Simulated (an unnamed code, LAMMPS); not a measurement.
# Settings and their price: water on LiCl(100) at 360 K (184 atoms)

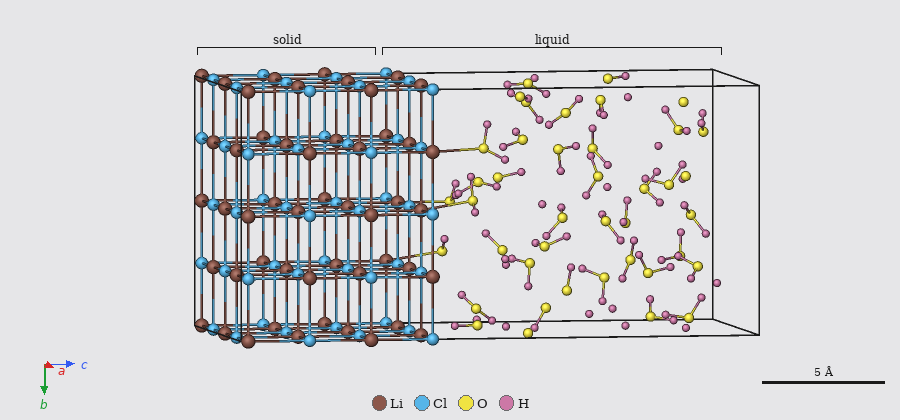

The cell (lithium brown, chlorine blue, oxygen yellow, hydrogen pink). Bonds to atoms that aren't drawn are left out. Some periodic images of atoms are drawn too.

The cell holds 184 atoms: 32 Li, 32 Cl, 40 O and 80 H. Its edges and angles: a = 10.280 Å, b = 10.280 Å, c = 21.667 Å, α = 90.0°, β = 90.0°, γ = 90.0°. It derives from LiCl (LiCl(100), 4 layers, 2 x 2 surface cells, a = 5.14 A). 40 H2O placed at random, at 0.997 g/cm³, on a fixed slab of LiCl(100), 4 layers, 2 x 2 surface cells, a = 5.14 Å, filling the gap to the slab's periodic image; overlaps pushed apart, then 10 ps at 400 K with Joung-Cheatham ions (J. Phys. Chem. B 112, 9020 (2008)); SPC/E water (Berendsen, Grigera and Straatsma, J. Phys. Chem. 91, 6269 (1987)). Snapshot after 20 ps at 360 K and fixed volume. Regions: solid, 64 atoms (32 Li and 32 Cl); liquid, 120 atoms (40 O and 80 H).

Geometry: as built.

Reference run: Kohn-Sham DFT, PBE+D3(BJ), PAW (set soft_2), plane waves (unnamed code), cutoff 750 eV, Γ point, fixed occupations.

| Property | Result |
| --- | --- |
| r.m.s. force component | 0.4639 eV/Å |
| gap (highest filled to lowest empty level) | 4.081 eV |
| SCF cycles | 9 |
| time | 23 s on 8 threads of AMD EPYC 7R43, shared host |

Q: Estimate how much each variant changes the results, and its time and memory.
- support functions medium
- support functions low
- support functions high
- support functions medium, radius 3.38 Å
- support functions medium, radius 3.66 Å
- support functions medium, radius 3.9 Å
- support functions medium, radius 4.18 Å
- support functions medium, radius 4.7 Å
- support functions medium, radius 5.23 Å

Differences are against the run with plane waves at 750 eV (Kohn-Sham DFT, PBE+D3(BJ), PAW (set soft_2), plane waves), whose r.m.s. force component is 0.464 eV/Å. Energies are set beside the reference only for runs with its functional, potentials and electron count. Times are for 8 threads of AMD EPYC 7R43, shared host.

```tsv
run	Δ force, r.m.s. (meV/Å)	share of r.m.s. force (%)	Δ energy (meV/atom)	Δ gap (eV)	cycles	time	host memory (GiB)
reference	-	-	-	-	9	23 s	6.8
support functions medium	1.63	0.352	-0.493	-5.0e-4	27	2.2 min	5.3
support functions low	1.54	0.332	-0.490	2.0e-4	23	1.9 min	5.3
support functions high	1.54	0.333	-0.556	-4.0e-4	31	9.4 min	14
support functions medium, radius 3.38 Å	1.62	0.349	-0.493	-6.0e-4	29	1.9 min	5.1
support functions medium, radius 3.66 Å	1.59	0.342	-0.493	-8.0e-4	27	2.3 min	5.5
support functions medium, radius 3.9 Å	1.53	0.330	-0.493	-3.0e-4	26	2.5 min	5.9
support functions medium, radius 4.18 Å	1.54	0.333	-0.493	-0.0018	28	3.6 min	6.6
support functions medium, radius 4.7 Å	1.52	0.329	-0.493	-0.0011	27	4.6 min	8.1
support functions medium, radius 5.23 Å	1.52	0.327	-0.493	-1.0e-4	26	7 min	10
```

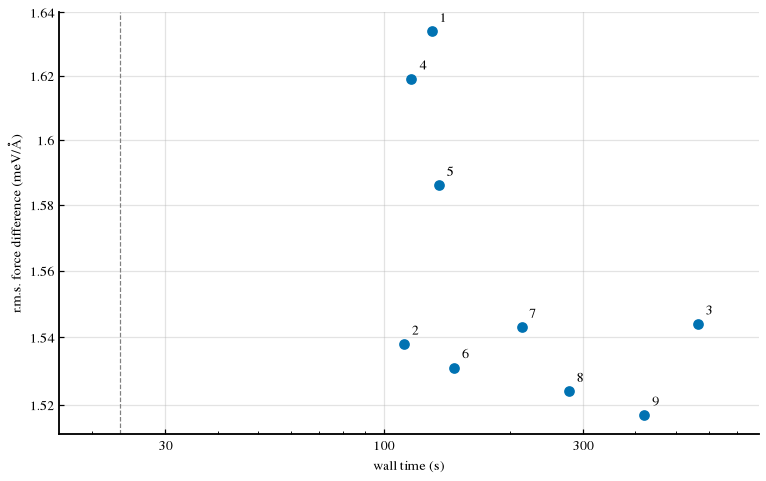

Force difference from the reference against wall time; the dashed line marks the reference's time. Points: 1 support functions medium; 2 support functions low; 3 support functions high; 4 support functions medium, radius 3.38 Å; 5 support functions medium, radius 3.66 Å; 6 support functions medium, radius 3.9 Å; 7 support functions medium, radius 4.18 Å; 8 support functions medium, radius 4.7 Å; 9 support functions medium, radius 5.23 Å.

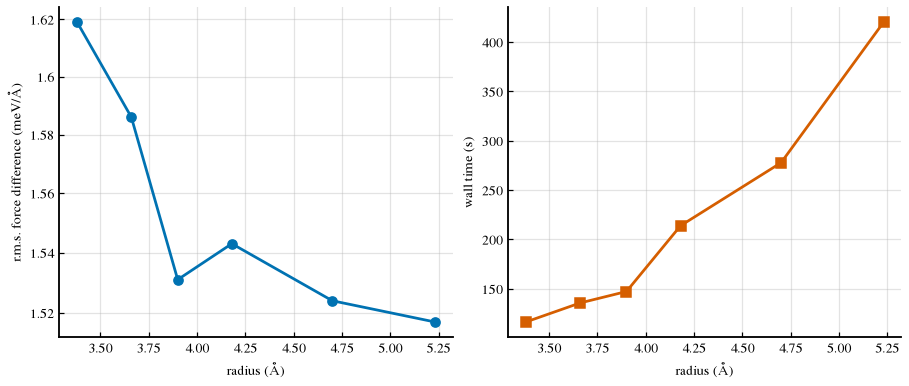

Force difference and time against the radius.

Among numerical settings the force difference runs from 1.5 meV/Å (support functions medium, radius 5.23 Å) to 1.6 meV/Å (support functions medium). At 184 atoms the fastest of the runs at a preset level, support functions low, takes 4.8 times the time of plane waves, in 23 SCF cycles against 9. Differences between support functions and plane waves include what basis error the plane-wave run still has. As the radius goes from 3.38 to 5.23 Å, the force difference goes from 1.6 to 1.5 meV/Å, and the time from 1.9 min to 7 min. 

[Logs are printed without paths, hosts, clocks, repeated set-up lines and the standing remarks that a program may print on its own settings, such as how far it seeks lower states.]

[Hosts, paths, dates, database ids (printed as entryN), source tags and the programs' standing remarks are cut or masked in the printed files.]
